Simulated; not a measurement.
# λ, α²F and ρ(T) of Mg (P6_3/mmc), part 2 of 3

How good a conductor is Mg (P6_3/mmc) when only phonons scatter, and how much computing does the answer need?

DFT PBE, scalar-relativistic, plane waves, PAW.

So far. Step 2 (Relaxing cell and atoms): The largest force is now zero by symmetry and the largest stress component 0.0027 GPa. Step 3 (Relaxing tightly for phonons): The largest force is now zero by symmetry and the largest stress component 0.0053 GPa, small enough for phonons. The relaxed cell has a = 3.208, c = 5.152 Å (conventional setting).

## 4. Coupling and resistivity: q 6×6×3, k 12×12×6, scattering 24×24×12

Phonons, couplings and the Boltzmann equation in one run.

File input.yaml:

```yaml
crystal:
  lattice:
    - [3.20784335, 0.0, 0.0]
    - [-1.603921675, 2.7780738325, 0.0]
    - [0.0, 0.0, 5.1520374876]
  atoms:
    - { symbol: Mg, position: [0.3333333333, 0.6666666667, 0.25] }
    - { symbol: Mg, position: [0.6666666667, 0.3333333333, 0.75] }
kpoints:
  mp_grid: { grid: [12, 12, 6] }
hamiltonian:
  xc: pbe
scf:
  occupations: { method: methfessel_paxton, width: 0.2 }
output:
  eigenvalues: true
phonons:
  method: dfpt
  qmesh: [6, 6, 3]
  temperatures: { t_max: 1000, t_step: 50 }
  qpath:
    path:
      - [[0.0, 0.0, 0.0], [0.5, 0.0, 0.0], [0.33333333, 0.33333333, 0.0], [0.0, 0.0, 0.0], [0.0, 0.0, 0.5], [0.5, 0.0, 0.5], [0.33333333, 0.33333333, 0.5], [0.0, 0.0, 0.5]]
      - [[0.5, 0.0, 0.5], [0.5, 0.0, 0.0]]
    npoints: 6
  electrical_resistivity:
    mesh: [24, 24, 12]
    temperatures: [20.0, 50.0, 80.0, 100.0, 150.0, 200.0, 273.0, 300.0, 400.0, 500.0, 600.0, 800.0]
  superconductivity: { mesh: [24, 24, 12] }
```

Started as:

```bash
> dft run input.yaml --threads 16 --pin off --max-ram 122880MiB --backend cuda --events-out ev --progress --plain --runs-dir out
```

Numbers of over 12 decimals in the logs are rounded to 6 here.

The log of the run:

```text
[...]
Crystal: 2 atoms, lattice volume = 45.913 Å³
Basis set: ecut = 420 eV, 905 PW (Γ), exchange–correlation on 48×48×72 points (8 copies of the dense FFT grid, shifted against one another)
Bands: 14, of which v1, the nominal top of the filled ones, is band 10 counted from 1 (9 counted from 0)
Symmetry: 24 space group operations
k-points: 76 of 864
[...]
SCF iter   1: F=—  HF=-3847.609078 eV  |F-HF|=—  |Δ(HF+E_count)|=         —  Δρ=9.62e-4  dr2=5.21e-4  ethr=1.77e-3  ⟨swp⟩=5.0  Hψ=5341  notcnv=0
[...]
SCF iter   2: F=—  HF=-3847.608991 eV  |F-HF|=—  |Δ(HF+E_count)|=   8.68e-5  S|Δr|=    0.00e0  Δρ=6.62e-4  dr2=2.56e-4  ethr=2.60e-6  ⟨swp⟩=2.1  Hψ=2120  notcnv=0
[...]
SCF iter   8: F=-3847.609066 eV  HF=-3847.609066 eV  |F-HF|=4.55e-13  |Δ(HF+E_count)|=  6.14e-11  S|Δr|=    0.00e0  Δρ=2.50e-8  dr2=1.06e-13  ethr=1.00e-12  ⟨swp⟩=5.0  Hψ=3922  notcnv=0
SCF 1 converged in 8 iterations: F = -3847.609066 eV  dr2 = 1.06e-13
[...]
NSCF: frozen V_eff on 76 k-points, pencils in batches of 32, up to order 56
[...]
NSCF: frozen V_eff on 76 k-points
[...]
DFPT response loops at q = (0, 0, 0) (fractional): preconditioner auto → Kerker (q_TF=auto, 2.375 Å⁻¹) (partly filled bands, converged f_vac=0.000); β = 1.00, the filter's whole step (`scf.mixing.beta` (0.50) is not read by the response loops under this deck's `scf.mixing.preconditioner`; to damp them name `kerker` or `kerker_dos`, under which they read `scf.mixing.beta`, and type it under 1.00, their step now; both keys bind the ground state too); Anderson in place of MSR1; while a model of the screening serves, it and β = 1 on shorter waves in the place of filter and β
[...]
SCF 2 converged in 8 iterations: F = -3847.609066 eV  dr2 = 1.04e-13
[...]
SCF converged after 8 iterations
[...]
mean free path at 20 K (of a tensor a third of its trace): 30538 nm by what each carries, 20016 by the Fermi surface alone
[...]
Hall coefficient in a weak field at 80 K (a third of the trace): -8.698e-11 m³/C (as a tensor it moves by 39.9 % between the two finest meshes); by each state's relaxation time: -8.979e-11 m³/C; by a constant relaxation time: -5.901e-11 m³/C
[...]
the resistivity times a path that all electrons share, by the Fermi surface of the deck's mesh alone (a third of the trace): 1.015e-15 Ω·m²
  not converged in the mesh (λ; λ_tr; the resistivity at 20 K by 18.79 %; the resistivity at 50 K by 25.23 %; the resistivity at 80 K by 34.76 %; the resistivity at 100 K by 37.94 %; the resistivity at 150 K by 41.35 %; the resistivity at 200 K by 42.54 %; the resistivity at 273 K by 43.20 %; the resistivity at 300 K by 43.32 %; the resistivity at 400 K by 43.52 %; the resistivity at 500 K by 43.57 %; the resistivity [...]
  vibrations of 108 cells: unjudged by the run; compare a larger repeat
  the changes of the potential over all sites missed a rigid shift's by 0.00 % (the site terms' by 0.00 %)
  at the force constants' own smearing the fine mesh and the k-points of their solves give squared frequencies that differ by 4.6 % of the larger at the most, at (0, 0, 0.3333)
--- Superconductivity: potentials and phonons of a 6×6×3 supercell ---
           mesh         λ    ħω_log (meV)  μ* declared at (meV)
       24×24×12    0.2479          20.193               22.874
        12×12×6    0.2348          20.662               23.035
          6×6×3    0.2049          21.843               23.466
  λ by the species' shares of the modes' patterns: Mg 0.2479
  with the Fermi level up to 31.2 meV (the hardest mode) off, states and modes as they are: density of states 0.4025 to 0.4147 /eV of one spin and cell, λ 0.2403 to 0.2487
  transition temperature on the deck's mesh (K), isotropic and anisotropic, restricted to the Fermi surface (FSR) and over the full bandwidth (FBW), and the last with the density of states resolved in a narrower window:
        μ*   McMillan   Allen–Dynes      iso. FSR      iso. FBW    aniso. FSR    aniso. FBW  narrow window
      0.08      0.047         0.047    none_found    none_found    none_found    none_found     none_found
      0.10      0.011         0.011    none_found    none_found    none_found    none_found     none_found
      0.12      0.001         0.001    none_found    none_found    none_found    none_found     none_found
      0.13      0.000         0.000    none_found    none_found    none_found    none_found     none_found
      0.14      0.000         0.000    none_found    none_found    none_found    none_found     none_found
      0.16      0.000         0.000    none_found    none_found    none_found    none_found     none_found
      0.20      0.000         0.000    none_found    none_found    none_found    none_found     none_found
  none_found: no transition down to 0.1 K
  isotope coefficients −∂ln Tc/∂ln M under μ* = 0.13, the force constants as they are, of the isotropic transitions restricted to the Fermi surface and over the full bandwidth: Mg - and -
  not converged in the mesh (λ): between neighbouring meshes, the two finest first, λ moves by 5.31 % and 12.73 % and the anisotropic transition temperature over the full bandwidth at μ* = 0.13 by nothing (neither mesh has one) and nothing (neither mesh has one); converged means that the two finest part by at most 2.00 % and 5.00 %
  vibrations of 108 cells: unjudged by the run; compare a larger repeat
[...]
```

It took 62 s on 1 × NVIDIA GB200 with 16 threads of Arm Neoverse V2, shared host; peak memory 5.7 GiB; 8.1 min of CPU time.

Reading the cycles: dr2 is the Hartree energy of the density residual (eV), the measure of convergence; HF is the Harris–Foulkes estimate of the energy, which meets the free energy F at convergence.

Numbers from this step:

```
zero-point energy                                                              : 0.06248 eV/cell
share of imaginary modes in the plain interpolation between solved wavevectors : 0
highest frequency, solved or plainly interpolated                              : 256.2 cm⁻¹
Debye temperature (second moment)                                              : 324 K
resistivity at 300 K                                                           : 4.264 μΩ cm, mean of the axes
coupling constant λ                                                            : 0.2479
density of states at the Fermi level                                           : 0.4136 states/eV a spin and cell
log mean phonon energy ħω_log                                                  : 20.19 meV
transport coupling constant λ_tr                                               : 0.2087, 0.2087, 0.206 (xx, yy, zz)
Drude plasma energy                                                            : 7.265, 7.265, 7.641 eV (xx, yy, zz)
resistivity times mean free path                                               : 10.29, 10.29, 9.865 × 10⁻¹⁶ Ω m² (xx, yy, zz)
second-moment phonon energy ħω₂                                                : 22.87 meV
coupling λ by branch                                                           : 0.0234, 0.0301, 0.0343, 0.0367, 0.0623, 0.061 (branches by rank of frequency)
```

The Eliashberg function α²F has structure finer than the step of the table below, so its rows give means over 2 meV, whole bins alone (the curve runs from 0.122 to 31.1 meV). Peaks (meV: height): α²F 28.4: 0.556; α²F tr 28.4: 0.409.

Table of Eliashberg function α²F by phonon energy; means over each step:

| phonon energy (meV) | α²F | α²F tr |
| --- | --- | --- |
| 2 | 8.8e-4 | 6.3e-4 |
| 4 | 0.00369 | 0.00354 |
| 6 | 0.00752 | 0.00759 |
| 8 | 0.0117 | 0.0123 |
| 10 | 0.0167 | 0.0178 |
| 12 | 0.0236 | 0.0260 |
| 14 | 0.0363 | 0.0399 |
| 16 | 0.0708 | 0.0781 |
| 18 | 0.0830 | 0.0827 |
| 20 | 0.0864 | 0.0734 |
| 22 | 0.123 | 0.0982 |
| 24 | 0.154 | 0.117 |
| 26 | 0.186 | 0.133 |
| 28 | 0.408 | 0.294 |
| 30 | 0.142 | 0.0964 |

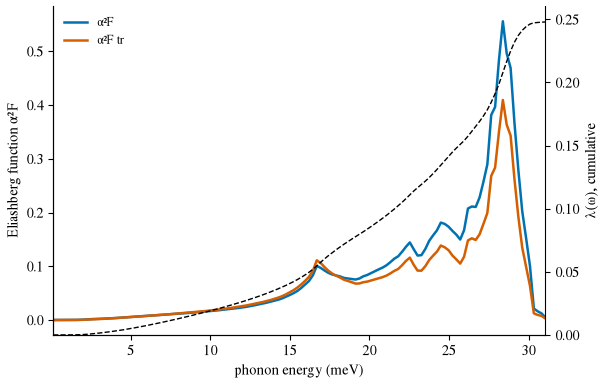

Eliashberg function α²F, plotted against phonon energy. The dashed line is the running λ.

Resistivity, by row:

| T (K) | ρ_xx (μΩ cm) | ρ_yy | ρ_zz | ρ by Ziman's lowest order, mean | ρ by relaxation times, mean | within 2 % of the coarser mesh |
| --- | --- | --- | --- | --- | --- | --- |
| 20 | 0.005168 | 0.005168 | 0.004881 | 0.01231 | 0.007077 | no |
| 50 | 0.1489 | 0.1489 | 0.1434 | 0.194 | 0.1513 | no |
| 80 | 0.5591 | 0.5591 | 0.5162 | 0.6146 | 0.582 | no |
| 100 | 0.9115 | 0.9115 | 0.8295 | 0.9522 | 0.9762 | no |
| 150 | 1.838 | 1.838 | 1.648 | 1.822 | 2.046 | no |
| 200 | 2.734 | 2.734 | 2.439 | 2.668 | 3.086 | no |
| 273 | 3.979 | 3.979 | 3.542 | 3.856 | 4.524 | no |
| 300 | 4.427 | 4.427 | 3.94 | 4.286 | 5.041 | no |
| 400 | 6.045 | 6.045 | 5.384 | 5.845 | 6.908 | no |
| 500 | 7.622 | 7.622 | 6.802 | 7.372 | 8.732 | no |
| 600 | 9.171 | 9.171 | 8.203 | 8.876 | 10.53 | no |
| 800 | 12.2 | 12.2 | 10.97 | 11.83 | 14.06 | no |

By its own test the run is not converged in the mesh. λ = 0.248 and 4.26 μΩ cm at 300 K. The run's own test puts 43 % between its two finest meshes on the component of the resistivity at 300 K that moves most, so it is not converged.

## 5. Resistivity: q 6×6×3, k 18×18×9, scattering 30×30×16

The next rung changes the k mesh of the density and its response; the scattering mesh, which samples the Fermi surface.

input.yaml, as its differences from that of step 4:

```diff
@@ -9,3 +9,3 @@
 kpoints:
-  mp_grid: { grid: [12, 12, 6] }
+  mp_grid: { grid: [18, 18, 9] }
 hamiltonian:
@@ -26,4 +26,4 @@
   electrical_resistivity:
-    mesh: [24, 24, 12]
+    mesh: [30, 30, 16]
     temperatures: [20.0, 50.0, 80.0, 100.0, 150.0, 200.0, 273.0, 300.0, 400.0, 500.0, 600.0, 800.0]
-  superconductivity: { mesh: [24, 24, 12] }
+  superconductivity: { mesh: [30, 30, 16] }
```

The log of the run:

```text
[...]
Crystal: 2 atoms, lattice volume = 45.913 Å³
Basis set: ecut = 420 eV, 905 PW (Γ), exchange–correlation on 48×48×72 points (8 copies of the dense FFT grid, shifted against one another)
Bands: 14, of which v1, the nominal top of the filled ones, is band 10 counted from 1 (9 counted from 0)
Symmetry: 24 space group operations
k-points: 185 of 2916
[...]
0.13      0.001         0.001    none_found    none_found    none_found    none_found     none_found
      0.14      0.000         0.000    none_found    none_found    none_found    none_found     none_found
      0.16      0.000         0.000    none_found    none_found    none_found    none_found     none_found
      0.20      0.000         0.000    none_found    none_found    none_found    none_found     none_found
  none_found: no transition down to 0.1 K
[...]
vibrations of 108 cells: unjudged by the run; compare a larger repeat
[...]
[key lines of the parts left out:]
SCF converged after 8 iterations
```

Elapsed: 99 s, on 1 × NVIDIA GB200 with 16 threads; peak memory 5.8 GiB; 15 min of CPU time.

This step gave:

```yaml
zero_point_energy: 0.06270 eV/cell
highest_frequency_solved_or_plainly_interpolated: 252.2 cm⁻¹
debye_temperature_second_moment: 325 K
resistivity_at_300_k: 4.192 μΩ cm, mean of the axes
coupling_constant_lambda: 0.2546
density_of_states_at_the_fermi_level: 0.4215 states/eV a spin and cell
log_mean_phonon_energy_omega_log: 20.25 meV
transport_coupling_constant_lambda_tr: 0.2139, 0.2139, 0.2087 (xx, yy, zz)
drude_plasma_energy: 7.416, 7.416, 7.878 eV (xx, yy, zz)
resistivity_times_mean_free_path: 9.981, 9.981, 9.408 × 10⁻¹⁶ Ω m² (xx, yy, zz)
second_moment_phonon_energy_omega: 22.89 meV
coupling_lambda_by_branch: 0.024, 0.0305, 0.0346, 0.0379, 0.0649, 0.0628 (branches by rank of frequency)
```

By its own test the run is not converged in the mesh. λ = 0.255 and 4.19 μΩ cm at 300 K, against 0.248 and 4.26 in the run with q 6×6×3, k 12×12×6, scattering 24×24×12 (+2.7 % and -1.7 %). The run's own test puts 26 % between its two finest meshes on the component of the resistivity at 300 K that moves most, more than that change.

## 6. Coupling and resistivity: q 7×7×4, k 21×21×12, scattering 36×36×20

The next rung changes the q mesh, which sets the reach of the force constants and couplings; the k mesh of the density and its response; the scattering mesh, which samples the Fermi surface.

input.yaml, the sections that differ from step 5:

```yaml
kpoints:
  mp_grid: { grid: [21, 21, 12] }
phonons:
  method: dfpt
  qmesh: [7, 7, 4]
  temperatures: { t_max: 1000, t_step: 50 }
  qpath:
    path:
      - [[0.0, 0.0, 0.0], [0.5, 0.0, 0.0], [0.33333333, 0.33333333, 0.0], [0.0, 0.0, 0.0], [0.0, 0.0, 0.5], [0.5, 0.0, 0.5], [0.33333333, 0.33333333, 0.5], [0.0, 0.0, 0.5]]
      - [[0.5, 0.0, 0.5], [0.5, 0.0, 0.0]]
    npoints: 6
  electrical_resistivity:
    mesh: [36, 36, 20]
    temperatures: [20.0, 50.0, 80.0, 100.0, 150.0, 200.0, 273.0, 300.0, 400.0, 500.0, 600.0, 800.0]
  superconductivity: { mesh: [36, 36, 20] }
# crystal, hamiltonian, scf, output: as in step 5
```

The log of the run:

```text
[...]
Crystal: 2 atoms, lattice volume = 45.913 Å³
Basis set: ecut = 420 eV, 905 PW (Γ), exchange–correlation on 48×48×72 points (8 copies of the dense FFT grid, shifted against one another)
Bands: 14, of which v1, the nominal top of the filled ones, is band 10 counted from 1 (9 counted from 0)
Symmetry: 24 space group operations
k-points: 336 of 5292
[...]
0.13      0.001         0.001    none_found    none_found    none_found    none_found     none_found
      0.14      0.000         0.000    none_found    none_found    none_found    none_found     none_found
      0.16      0.000         0.000    none_found    none_found    none_found    none_found     none_found
      0.20      0.000         0.000    none_found    none_found    none_found    none_found     none_found
  none_found: no transition down to 0.1 K
[...]
vibrations of 196 cells: unjudged by the run; compare a larger repeat
[...]
[key lines of the parts left out:]
SCF converged after 8 iterations
```

Wall time 3.3 min (1 × NVIDIA GB200 with 16 threads); peak memory 10 GiB; 30 min of CPU time.

Numbers from this step:

```yaml
zero_point_energy: 0.06272 eV/cell
highest_frequency_solved_or_plainly_interpolated: 253.2 cm⁻¹
resistivity_at_300_k: 4.178 μΩ cm, mean of the axes
coupling_constant_lambda: 0.2578
density_of_states_at_the_fermi_level: 0.4266 states/eV a spin and cell
log_mean_phonon_energy_omega_log: 20.14 meV
transport_coupling_constant_lambda_tr: 0.2168, 0.2168, 0.2102 (xx, yy, zz)
drude_plasma_energy: 7.428, 7.428, 7.98 eV (xx, yy, zz)
resistivity_times_mean_free_path: 9.968, 9.968, 9.126 × 10⁻¹⁶ Ω m² (xx, yy, zz)
second_moment_phonon_energy_omega: 22.87 meV
coupling_lambda_by_branch: 0.0243, 0.0308, 0.0352, 0.038, 0.0661, 0.0635 (branches by rank of frequency)
```

By its own test the run is not converged in the mesh. λ = 0.258 and 4.18 μΩ cm at 300 K, against 0.255 and 4.19 in the run with q 6×6×3, k 18×18×9, scattering 30×30×16 (+1.3 % and -0.3 %).

[end of part 2 of 3]

[Logs are printed without paths, hosts, clocks, repeated set-up lines and the standing remarks that a program may print on its own settings, such as how far it seeks lower states.]

[Hosts, paths, dates, database ids (printed as entryN), source tags and the programs' standing remarks are cut or masked in the printed files.]
